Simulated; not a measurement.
**MgSiH (quartet): correlated methods under varied settings**

What do other methods and options give for MgSiH (quartet) at this geometry, and how long do they take?

Computed with an electronic-structure code, Gaussian basis. Level: the settings change from run to run.

11 further runs of the same task are left out: 3 that didn't finish, 8 set aside as unsound or not needed. Runs told in other sessions of the task aren't counted.

## 1. The system

The geometry is a PBE0/def2-TZVP stationary point (not a proven minimum) of the parent state, kept for this charge and spin.

3 atoms, charge 0, spin multiplicity 4.

Atoms are counted from 1 here; the program's logs count them from 0.

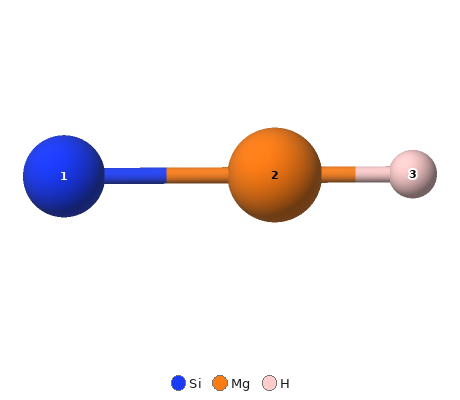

The structure; silicon blue, magnesium orange, hydrogen pink; atoms are numbered from 1 in the order of the file.

## 2. BCCD(T) on UHF/6-31G

Contents of in.yaml:

```yaml
crystal:
  periodic: [false, false, false]
  atoms:
    - {symbol: Si, position_ang: [0.000000, 0.000000, 2.310310]}
    - {symbol: Mg, position_ang: [0.000000, 0.000000, -0.300285]}
    - {symbol: H, position_ang: [0.000000, 0.000000, -2.010025]}
basis:
  gaussian: {orbitals: 6-31G}
magnetization: {spin_polarized: true, initial_magnetization: 3}
correlation: {method: bccd_t, electrons: valence, diis_vectors: 2}
output: {forces: true}
```

Launch:

```console
$ dft run in.yaml --threads 1 --pin off --events-out ev --progress --plain --max-ram 2393MiB
```

What it wrote, cut to the lines that bear on the results:

```text
Functional definition: HF
  name "HF"
  cite "Fock, Z. Phys. 61, 126 (1930) doi:10.1007/BF01340294"
  parent pbe
[...]
304 factors; integrals over basis functions are off by at most 9.9e-5 eV
[...]
mean field -13306.61176952 eV, -489.0089629845 hartree, gradient 5.9e-6 eV, S^2 3.754750; 0 other end points of the search recorded, 0 dependent functions left out
6 core orbitals not correlated: weight in the atoms' cores, before any rotation towards them, 1.000 or more for the frozen orbitals, at most 0.000 for the correlated occupied ones
reference -13306.61176952 eV, -489.0089629845 hartree; 9, 6 occupied and 13, 16 virtual orbitals, 304 factors
second order -1.02358994 eV of doubles, -0.00000000 eV of singles
cycle   1  -1.29684687 eV  change   -2.7e-1 eV  update   6.0e-2
[...]
cycle  17  -1.46936315 eV  change    2.7e-7 eV  update   1.3e-6
perturbative correction -0.03115111 eV, -0.0011447823 hartree
[...]
Total energy: -13308.11228379 eV, -489.0641058666 hartree
Atom 0 at     0.000000     0.000000     2.310310 Å, force    -0.000000     0.000000    -0.181555 eV/Å
Atom 1 at     0.000000     0.000000    -0.300285 Å, force     0.000000     0.000000     0.468829 eV/Å
Atom 2 at     0.000000     0.000000    -2.010025 Å, force    -0.000000    -0.000000    -0.287273 eV/Å
Dipole moment:     0.000000     0.000000    -0.148719 e Å
```

It took 1.4 s on 1 thread of Arm Neoverse V2, shared host.

From the report: ⟨S²⟩ of the determinant 3.755 (pure quartet: 3.75); correlation -1.5005 eV; largest double amplitude 0.04.

## 3. BCCD/6-31G

Edit in.yaml of step 2 so:

```diff
@@ -9,3 +9,5 @@
 magnetization: {spin_polarized: true, initial_magnetization: 3}
-correlation: {method: bccd_t, electrons: valence, diis_vectors: 2}
+hamiltonian: {xc: {name: B3LYP}}
+correlation: {method: bccd, electrons: valence}
+scf: {omitted_lower_state_checks: [cluster_reference]}
 output: {forces: true}
```

Launched as before.

What it wrote, cut to the lines that bear on the results:

```text
Functional definition: B3LYP
  name "B3LYP"
  cite "Stephens, Devlin, Chabalowski & Frisch, J. Phys. Chem. 98, 11623 (1994) doi:10.1021/j100096a001"
  cite "Becke, Phys. Rev. A 38, 3098 (1988) doi:10.1103/PhysRevA.38.3098"
  cite "Lee, Yang & Parr, Phys. Rev. B 37, 785 (1988) doi:10.1103/PhysRevB.37.785"
  cite "Vosko, Wilk & Nusair, Can. J. Phys. 58, 1200 (1980) doi:10.1139/p80-159"
[...]
304 factors; integrals over basis functions are off by at most 9.9e-5 eV
[...]
mean field -13335.00297209 eV, -490.0523204348 hartree, gradient 2.5e-6 eV, S^2 3.751766; 0 other end points of the search recorded, 0 dependent functions left out
6 core orbitals not correlated: weight in the atoms' cores, before any rotation towards them, 1.000 or more for the frozen orbitals, at most 0.000 for the correlated occupied ones
reference -13306.29040522 eV, -488.9971530641 hartree; 9, 6 occupied and 13, 16 virtual orbitals, 304 factors
second order -1.17775503 eV of doubles, -0.16968070 eV of singles
cycle   1  -1.60277270 eV  change   -2.6e-1 eV  update   5.7e-2
[...]
cycle  13  -1.74743654 eV  change    8.6e-7 eV  update   1.1e-6
[...]
Total energy: -13308.03784176 eV, -489.0613701726 hartree
Atom 0 at     0.000000     0.000000     2.310310 Å, force    -0.000000     0.000000    -0.191033 eV/Å
Atom 1 at     0.000000     0.000000    -0.300285 Å, force    -0.000000     0.000000     0.466907 eV/Å
Atom 2 at     0.000000     0.000000    -2.010025 Å, force     0.000000     0.000000    -0.275874 eV/Å
Dipole moment:     0.000000    -0.000000    -0.160010 e Å
Checks for a lower state left out: cluster_reference
```

It took 3 s on 1 thread of Arm Neoverse V2, shared host.

From the report: ⟨S²⟩ of the determinant 3.752 (pure quartet: 3.75); correlation -1.7474 eV; largest double amplitude 0.04.

## 4. CASSCF(7,5)/cc-pVDZ

Contents of in.yaml:

```yaml
crystal:
  periodic: [false, false, false]
  atoms:
    - {symbol: Si, position_ang: [0.000000, 0.000000, 2.310310]}
    - {symbol: Mg, position_ang: [0.000000, 0.000000, -0.300285]}
    - {symbol: H, position_ang: [0.000000, 0.000000, -2.010025]}
basis:
  gaussian: {orbitals: cc-pVDZ}
magnetization: {spin_polarized: false, initial_magnetization: 3}
correlation: {active_space: {window: {electrons: 7, orbitals: 5}}}
scf: {lower_state_search: off}
```

Same command.

What it wrote:

```text
Functional definition: HF
  name "HF"
  cite "Fock, Z. Phys. 61, 126 (1930) doi:10.1007/BF01340294"
  parent pbe
  exchange = exact_x
  correlation = 0
these checks for a lower state are left out or cut short: stability, starts, cluster_reference, orbital_swaps, neighbouring_geometries, increment
391 factors; integrals over basis functions are off by at most 1.0e-3 eV
mean field evaluation 1: about -13306.7452 eV, gradient 6.2e0 eV
mean field evaluation 2: about -13306.7829 eV, gradient 6.3e0 eV
mean field evaluation 4: about -13307.6875 eV, gradient 8.7e-1 eV
mean field evaluation 8: about -13307.7093 eV, gradient 2.4e-1 eV
mean field -13307.71445378 eV, -489.0494858836 hartree, gradient 8.2e-6 eV, S^2 3.750000; 0 other end points of the search recorded, 0 dependent functions left out
reference -13307.71445378 eV, -489.0494858836 hartree; 15, 12 occupied and 26, 29 virtual orbitals, 391 factors
state -13307.71513295 eV, -489.0495108426 hartree
Total energy: -13307.71513295 eV, -489.0495108426 hartree
Checks for a lower state left out: stability, starts, cluster_reference, orbital_swaps, neighbouring_geometries, increment
```

Wall time 0.55 s (1 thread of Arm Neoverse V2, shared host).

From the report: 10 determinants; active occupations 2.00, 2.00, 1.00, 1.00, 1.00.

## 5. NEVPT2(5,9)/6-31G

Contents of in.yaml:

```yaml
crystal:
  periodic: [false, false, false]
  atoms:
    - {symbol: Si, position_ang: [0.000000, 0.000000, 2.310310]}
    - {symbol: Mg, position_ang: [0.000000, 0.000000, -0.300285]}
    - {symbol: H, position_ang: [0.000000, 0.000000, -2.010025]}
basis:
  gaussian: {orbitals: 6-31G, fitting: {mean_field: def2-universal-jkfit}}
magnetization: {spin_polarized: false, initial_magnetization: 3}
correlation: {method: sc_nevpt2, electrons: outside_noble_gas, active_space: {window: {electrons: 5, orbitals: 9}, states: [{multiplicity: 4, weights: [0.5, 1, 1]}], root: 1}}
output: {forces: true}
```

Same command.

What it wrote, cut to the lines that bear on the results:

```text
Functional definition: HF
  name "HF"
  cite "Fock, Z. Phys. 61, 126 (1930) doi:10.1007/BF01340294"
  parent pbe
[...]
258 factors; integrals over basis functions are off by at most 1.2e-1 eV
[...]
mean field -13306.58848433 eV, -489.0081072693 hartree, gradient 2.0e-6 eV, S^2 3.750000; 0 other end points of the search recorded, 0 dependent functions left out
reference -13306.58848433 eV, -489.0081072693 hartree; 15, 12 occupied and 13, 16 virtual orbitals, 258 factors
state -13306.96797026 eV, -489.0220531203 hartree
state -13303.66590448 eV, -488.9007044409 hartree
state -13303.66590448 eV, -488.9007044409 hartree
state -13306.96797026 eV, -489.0220531203 hartree; corrected -13307.71205513 eV, -489.0493977346 hartree
state -13303.66590448 eV, -488.9007044409 hartree; corrected -13304.27968934 eV, -488.9232606184 hartree
state -13303.66590448 eV, -488.9007044409 hartree; corrected -13304.27968934 eV, -488.9232606184 hartree
[...]
Total energy: -13304.27968934 eV, -488.9232606184 hartree
Atom 0 at     0.000000     0.000000     2.310310 Å, force    -0.000000     0.000000     2.467229 eV/Å
Atom 1 at     0.000000     0.000000    -0.300285 Å, force     0.000000    -0.000000    -1.218662 eV/Å
Atom 2 at     0.000000     0.000000    -2.010025 Å, force    -0.000000     0.000000    -1.248567 eV/Å
Dipole moment:    -0.000000     0.000000     0.735565 e Å
```

Wall time 4.3 s (1 thread of Arm Neoverse V2, shared host).

From the report: 320 determinants; active occupations (of the averaged states) 1.92, 1.00, 0.78, 0.60, 0.60, 0.03, 0.03, 0.03, 0.00.

## 6. CCSD(T) on UHF/pcseg-2

Contents of in.yaml:

```yaml
crystal:
  periodic: [false, false, false]
  atoms:
    - {symbol: Si, position_ang: [0.000000, 0.000000, 2.310310]}
    - {symbol: Mg, position_ang: [0.000000, 0.000000, -0.300285]}
    - {symbol: H, position_ang: [0.000000, 0.000000, -2.010025]}
basis:
  gaussian: {orbitals: pcseg-2}
magnetization: {spin_polarized: true, initial_magnetization: 3}
correlation: {method: ccsd_t, electrons: outside_noble_gas}
scf: {omitted_lower_state_checks: [cluster_reference]}
output: {forces: true}
```

Launched as before.

What it wrote, cut to the lines that bear on the results:

```text
Functional definition: HF
  name "HF"
  cite "Fock, Z. Phys. 61, 126 (1930) doi:10.1007/BF01340294"
  parent pbe
[...]
454 factors; integrals over basis functions are off by at most 1.4e-3 eV
[...]
mean field -13307.60761735 eV, -489.0455597172 hartree, gradient 3.1e-6 eV, S^2 3.755039; 0 other end points of the search recorded, 0 dependent functions left out
10 core orbitals not correlated: weight in the atoms' cores, before any rotation towards them, 1.000 or more for the frozen orbitals, at most 0.000 for the correlated occupied ones
reference -13307.60761735 eV, -489.0455597172 hartree; 5, 2 occupied and 52, 55 virtual orbitals, 454 factors
second order -2.47825810 eV of doubles, -0.00000000 eV of singles
cycle   1  -2.91523916 eV  change   -4.4e-1 eV  update   6.2e-2
[...]
cycle  13  -3.11893040 eV  change    2.8e-7 eV  update   9.1e-7
perturbative correction -0.09813543 eV, -0.0036064107 hartree
[...]
Total energy: -13310.82468319 eV, -489.1637847061 hartree
Atom 0 at     0.000000     0.000000     2.310310 Å, force     0.000000    -0.000000    -0.589263 eV/Å
Atom 1 at     0.000000     0.000000    -0.300285 Å, force    -0.000000    -0.000000     0.451827 eV/Å
Atom 2 at     0.000000     0.000000    -2.010025 Å, force    -0.000000    -0.000000     0.137436 eV/Å
Dipole moment:     0.000000    -0.000000    -0.215078 e Å
Checks for a lower state left out: cluster_reference
```

It took 5.5 s on 1 thread of Arm Neoverse V2, shared host.

From the report: ⟨S²⟩ of the determinant 3.755 (pure quartet: 3.75); correlation -3.2171 eV; T1 0.023; largest double amplitude 0.04.

## 7. CCSDT(Q)/B on ROHF/6-31G

Contents of in.yaml:

```yaml
crystal:
  periodic: [false, false, false]
  atoms:
    - {symbol: Si, position_ang: [0.000000, 0.000000, 2.310310]}
    - {symbol: Mg, position_ang: [0.000000, 0.000000, -0.300285]}
    - {symbol: H, position_ang: [0.000000, 0.000000, -2.010025]}
basis:
  gaussian: {orbitals: 6-31G, point_charges: [{charge: -0.50, position_ang: [4.502, -0.566, -0.897]}]}
magnetization: {spin_polarized: false, initial_magnetization: 3}
correlation: {method: ccsdt_q_b, electrons: valence}
scf: {lower_state_search: full}
```

The command is unchanged.

What it wrote, cut to the lines that bear on the results:

```text
Functional definition: HF
  name "HF"
  cite "Fock, Z. Phys. 61, 126 (1930) doi:10.1007/BF01340294"
  parent pbe
[...]
545 factors; integrals over basis functions are off by at most 6.7e-8 eV
[...]
mean field -13306.72456000 eV, -489.0131079583 hartree, gradient 1.9e-6 eV, S^2 3.750000; 5 other end points of the search recorded, 0 dependent functions left out
[...]
6 core orbitals not correlated: weight in the atoms' cores, before any rotation towards them, 1.000 or more for the frozen orbitals, at most 0.000 for the correlated occupied ones
reference -13306.72456000 eV, -489.0131079583 hartree; 9, 6 occupied and 13, 16 virtual orbitals, 545 factors
second order -1.02602513 eV of doubles, -0.01131619 eV of singles
cycle   1  -1.30068018 eV  change   -2.6e-1 eV  update   6.1e-2
[...]
cycle  15  -1.51864700 eV  change    1.7e-6 eV  update   1.2e-6
perturbative correction -0.00111062 eV, -0.0000408146 hartree
Total energy: -13308.24431763 eV, -489.0689580208 hartree
```

It took 6 s on 1 thread of Arm Neoverse V2, shared host.

From the report: correlation -1.5198 eV; T1 0.017; largest double amplitude 0.04.

## 8. The runs in one table

```
                                           level         correlated  functions  energy (eV)    time
                            BCCD(T) on UHF/6-31G            valence         28  -13308.1123   1.4 s
                  BCCD/6-31G (on B3LYP orbitals)            valence         28  -13308.0378     3 s
                             CASSCF(7,5)/cc-pVDZ                            41  -13307.7151  0.55 s
NEVPT2(5,9)/6-31G (excited root 1 of an average)  outside noble gas         28  -13304.2797   4.3 s
                          CCSD(T) on UHF/pcseg-2  outside noble gas         67  -13310.8247   5.5 s
CCSDT(Q)/B on ROHF/6-31G (beside a point charge)            valence         28  -13308.2443     6 s
```

## 9. Results

| quantity | value |
| --- | --- |
| runs | 6 |
| quickest | CASSCF(7,5)/cc-pVDZ, 0.55 s |
| slowest | CCSDT(Q)/B on ROHF/6-31G (beside a point charge), 6 s |

What this shows: Total energies in different bases, with other cores or another treatment of relativity can't be set against each other. CCSDT(Q)/B on ROHF/6-31G (beside a point charge) took 11 times as long as CASSCF(7,5)/cc-pVDZ; the jobs differ in more than the method.
